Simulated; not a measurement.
# Al_i (6-fold void) in AlN (P6_3mc), charge +1, part 2 of 2

Wanted: the geometry of Al_i (6-fold void) at charge +1 in AlN (P6_3mc), and the states that it brings. We take a cell of 72 host atoms with 1 Al put in.

Plane-wave PAW DFT, r2SCAN; relaxation and single points of a defect supercell at fixed charge in a uniform background.

So far: The structure; Geometry, r2SCAN.

## Step 3: Single point

Level of this step: plane-wave PAW DFT, r2SCAN; single point of a charged defect supercell on the structure relaxed with r2SCAN.

Defect states can disperse in a cell of this size, so the energy is taken again at a 2×2×2 shifted mesh, on the relaxed structure. This run also reports how far each state near the gap is spread.

The sampling is now a 2×2×2 shifted mesh.

Input file qp1.point/input.yaml:

```yaml
crystal:
  checkpoint: "../qp1.relax.run"
  host: checkpoint
total_charge: 1
basis:
  ecutwfc: 500
  xc_grid: 2
hamiltonian:
  xc: r2scan
kpoints:
  mp_grid: { grid: [2, 2, 2], shift: [0.5, 0.5, 0.5] }
scf:
  occupations: { method: fermi_dirac, width: 0.01 }
  max_iter: 60
output:
  forces: true
  eigenvalues: true
  charged_corrections:
    epsilon: [4.48, 4.48, 4.71]
    static_epsilon: [8.13, 8.13, 9.66]
    defect_position: [0.768304, 0.717485, 0.095]
  eigenstates: { localisation: true }
  populations: true
  band_densities: [{ bands: [v1, v1] }, { bands: [c1, c1] }]
  write_density: true
  write_potential: true
  volumetric_format: npy
checkpoint:
  read: "../qp1.relax.run"
  write: "../qp1.point.run"
  compress: false
  write_wavefunctions: false
  write_every: 100000
```

Command:

```bash
dft run input.yaml --threads 4 --pin off --max-ram 7536MiB --backend cpu --events-out ev --progress --plain --runs-dir out
```

Numbers of over 12 decimals in the logs are rounded to 6 here.

Log:

```text
[...]
crystal.checkpoint: the structure is that of <dir>, a `relax` run, at its step 16: its result, under r2scan at a charge of 1 e; 73 atoms read, 0 with a starting moment; crystal.structure_sha256 for this input is
[...]
Crystal: 73 atoms, lattice volume = 749.039 Å³
Basis set: ecut = 500 eV, 18913 PW (Γ), exchange–correlation on 144×144×150 points (8 copies of the dense FFT grid, shifted against one another)
Bands: 218, of which v1, the nominal top of the filled ones, is band 145 counted from 1 (144 counted from 0)
Symmetry: 1 space group operations
[...]
k-points: 4 of 8 (time reversal used)
[...]
SCF iter   6: F=-33967.396383 eV  HF=-33967.396383 eV  |F-HF|=1.37e-8  |Δ(HF+E_count)|=   2.66e-7  Δρ=2.90e-6  dr2=4.61e-8  dr2_τ=6.13e-9  ethr=3.45e-11  ⟨swp⟩=11.2  Hψ=5837  notcnv=0
SCF 1 converged in 6 iterations: F = -33967.396383 eV  dr2 = 4.61e-8
[...]
SCF converged after 6 iterations
Free energy (F): -33967.396383 eV
[...]
Internal energy: -33967.396383 eV  (E = F + TS)
E sigma→0 (E₀):  -33967.396383 eV
Fermi energy:    11.293209 eV
[...]
--- Forces (eV/Å), atoms counted from 1 ---
  atom   1  Al     0.02912903    -0.02401512    -0.01615723
  atom   2  Al    -0.02790981     0.01551917    -0.01713221
  [... 33 atoms left out ...]
  atom  36  N      0.00756726     0.04176180    -0.02343617
  [... 1 atom left out ...]
  atom  38  Al    -0.04046002    -0.00069564    -0.03272224
  atom  39  N      0.03786062     0.01067535     0.03418109
  [... 20 atoms left out ...]
  atom  60  N     -0.05732018     0.03987378     0.03399511
  [... 1 atom left out ...]
  atom  62  Al    -0.01696442     0.00494890    -0.03266955
  [... 2 atoms left out ...]
  atom  65  Al     0.02620217    -0.03468301    -0.02752876
  [... 2 atoms left out ...]
  atom  68  N     -0.03943049     0.01495131     0.06620772
  [... 1 atom left out ...]
  atom  70  Al     0.00225003     0.05217857    -0.02999039
  atom  71  N      0.02023539    -0.03206774    -0.00348950
  [... 1 atom left out ...]
  atom  73  Al    -0.00203782    -0.05218870     0.00981334
  max |Σ_I F_I| component: 1.18e-2 eV/Å
[...]
F Makov-Payne    = n/a  (the rows are of the electrons' constant alone; dft place-levels tells what screens the charge)
[...]
--- Band table (eV) ---
[...]
[... further k-points left out ...]
--- Löwdin populations: 73 sites ---
  site symbol       q [e]
     0     Al      1.8389
     1     Al      1.8348
  [... 33 atoms left out ...]
    35      N      6.0098
  [... 1 atom left out ...]
    37     Al      1.8731
    38      N      6.0666
  [... 20 atoms left out ...]
    59      N      6.0089
  [... 1 atom left out ...]
    61     Al      1.8723
  [... 2 atoms left out ...]
    64     Al      1.8318
  [... 2 atoms left out ...]
    67      N      6.0511
  [... 1 atom left out ...]
    69     Al      2.0035
    70      N      6.0932
  [... 1 atom left out ...]
    72     Al      2.4210
  spilling = 0.009204 (of n_electrons = 290.000000)
--- Band densities, each state counted as filled ---
  window                                       electrons  max residual (eV)  cut levels
  bands: [v1, v1]                               2.000000             3.0e-9           0
  bands: [c1, c1]                               2.000000             7.2e-5           0
```

It took 79 s on 4 threads of Arm Neoverse V1, shared host; peak memory 3.9 GiB; 5.1 min of CPU time.

Under r2SCAN at a 2×2×2 shifted mesh the largest force component on this structure is 0.07 eV/Å.

States next to the filling edge at the first k-point, on the run's own zero (eigenstates.tsv). The participation number counts the atoms that a state is spread over, of 73; bands count from 0.

| spin | band | energy (eV) | occupation | participation | largest share on | share |
| --- | --- | --- | --- | --- | --- | --- |
| both | 139 | 6.646 | 2.00 | 20.7 | N72 | 0.15 |
| both | 140 | 6.743 | 2.00 | 37.3 | N24 | 0.05 |
| both | 141 | 6.812 | 2.00 | 31.5 | N71 | 0.09 |
| both | 142 | 6.830 | 2.00 | 29.7 | N48 | 0.09 |
| both | 143 | 6.985 | 2.00 | 25.3 | N68 | 0.12 |
| both | 144 | 10.166 | 2.00 | 8.2 | Al73 | 0.26 |
| both | 145 | 12.460 | 0.00 | 26.9 | Al73 | 0.11 |
| both | 146 | 12.727 | 0.00 | 33.5 | Al73 | 0.08 |
| both | 147 | 12.992 | 0.00 | 48.6 | Al65 | 0.05 |
| both | 148 | 13.119 | 0.00 | 56.1 | Al41 | 0.04 |
| both | 149 | 13.275 | 0.00 | 48.2 | Al41 | 0.07 |

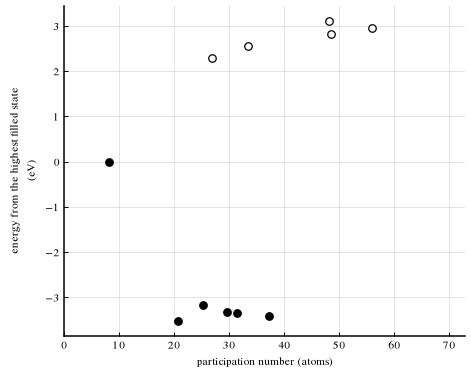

States next to the filling edge at the first k-point: energy against spread. Filled marks are occupied, open marks empty.

Under r2SCAN at the first k-point of a 2×2×2 shifted mesh, the highest filled state is spread over 8 of 73 atoms, and the lowest empty one, 2.29 eV above it, is spread over 27 of 73 atoms.

Löwdin populations of the atoms near the centre, and their excess over far atoms of the same element, which can also hold differences between inequivalent host sites (the log counts sites from 0):

| atom | distance from the centre (Å) | electrons | excess |
| --- | --- | --- | --- |
| Al73 | 0.81 | 2.421 | 0.587 |
| N60 | 1.75 | 6.009 | -0.073 |
| Al62 | 1.91 | 1.872 | 0.039 |
| Al70 | 2.08 | 2.004 | 0.170 |
| N68 | 2.12 | 6.051 | -0.031 |
| N71 | 2.13 | 6.093 | 0.011 |
| Al65 | 2.17 | 1.832 | -0.002 |
| N36 | 2.69 | 6.010 | -0.072 |

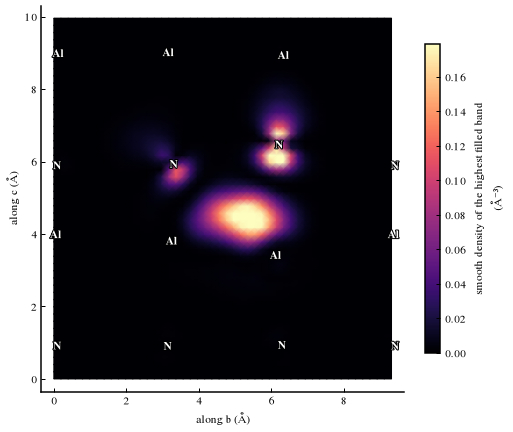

Smooth density of the highest filled band in the bc plane at fractional x = 0.768, through the centre, with atoms of Al and N within 0.45 Å of it.

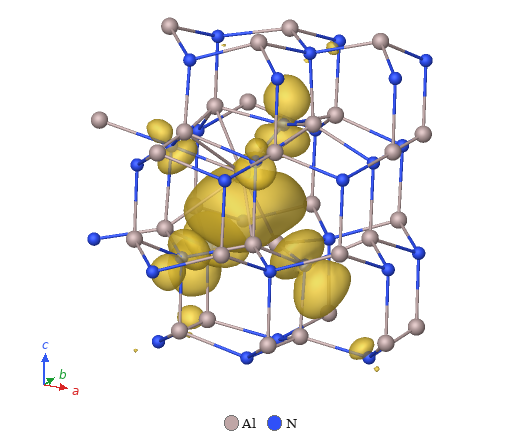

Surface of smooth density of the highest filled band = 0.02 Å⁻³, which holds about 70 % of the integral of its size. Atoms within 5.5 Å of the centre are drawn.

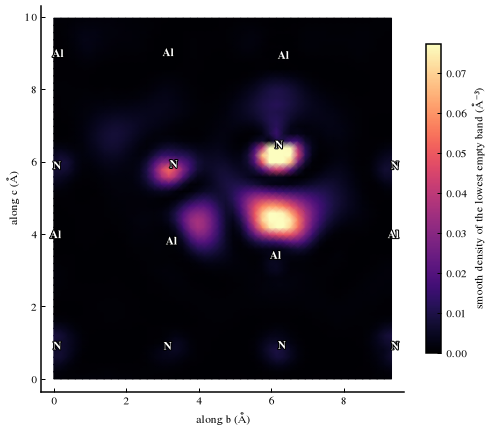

Smooth density of the lowest empty band in the bc plane at fractional x = 0.768, through the centre, with atoms of Al and N within 0.45 Å of it.

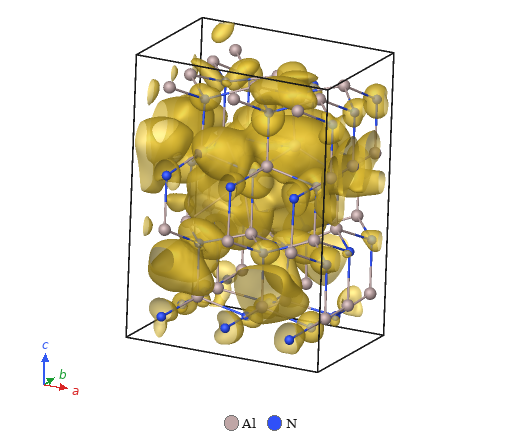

Surface of smooth density of the lowest empty band = 0.0032 Å⁻³, which holds about 70 % of the integral of its size.

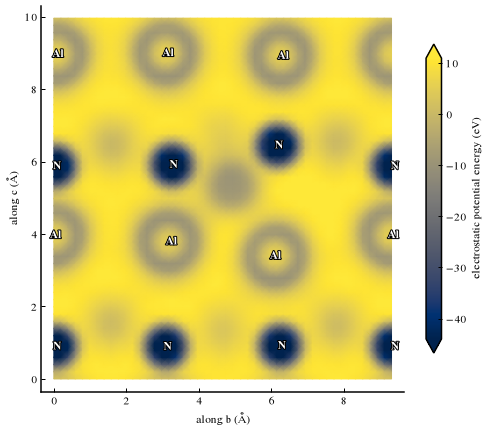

Electrostatic potential energy in the bc plane at fractional x = 0.768, through the centre, with atoms of Al and N within 0.45 Å of it. With pseudopotentials it is smooth inside the atoms' cores, unlike the true potential.

From the caveats of place-levels on the r2SCAN run of this state at a 2×2×2 shifted mesh, each cut to its opening words:

- charge +1: it parts from the run at its places by a charge that spreads by about 1.9 Å along one vector (1.4 Å or more is wide), by its potential at epsilon [4.48, 4.48, [...]
- charge +1: the far atoms show a dipole or second moment of the defect's charge, for which the correction takes or leaves out 0.085 eV: further moments aren't read, and [...]

## Step 4: What came out

| Quantity | Value |
| --- | --- |
| charge | +1 |
| total moment | none, the run has no spin polarisation |
| energy gained in the first finished relaxation of this state as set up | 13.17 eV, from the start as set up |
| largest displacement from the places given at the start | 0.81 Å |
| neighbours of Al73 | N 1.83, N 1.93, N 1.93, Al 2.35, Al 2.36, Al 2.36 Å |
| highest filled state at the first k-point | spread over 8 of 73 atoms |
| lowest empty state at the first k-point | 2.29 eV above it, spread over 27 of 73 atoms |

What this shows: At charge +1 the cell relaxes by 13.17 eV from its start (a figure that depends in part on that start) in its first finished relaxation; after the last one (r2SCAN) atoms stand up to 0.81 Å from the places given at the start; at the first k-point the highest filled state is spread over 8 of 73 atoms and the lowest empty one lies 2.29 eV above it. place-levels (r2SCAN) holds charge +1 at 0 μB, and puts (+2/+1) at 3.12 eV and (+1/0) at 4.45 eV above the valence top, with a gap of 4.88 eV. The energy fell by 13.166 eV from the randomly displaced start; against the sites as typed, Al73 ends farthest off, by 0.81 Å, once the mean shift is taken out. Al73 ends 0.81 Å from where it was put, so the defect's name tells the start alone. Against a neutral run at the same places, place-levels reads the difference in charge as wide (1.93 Å where it is widest against the cell, wide from 1.40 Å); the carrier so read can be that of either run. Keep in mind: r2SCAN makes the gap too small and tends to spread out bound carriers.

[Logs are printed without paths, hosts, clocks, repeated set-up lines and the standing remarks that a program may print on its own settings, such as how far it seeks lower states.]

[Hosts, paths, dates, database ids (printed as entryN), source tags and the programs' standing remarks are cut or masked in the printed files.]

[A defect's name tells the site on which it was built; relaxed atoms can leave that site.]

[For some hosts the program warned that the k-mesh of the response run may be too coarse for force constants and the static dielectric constant; such warnings are not shown here.]
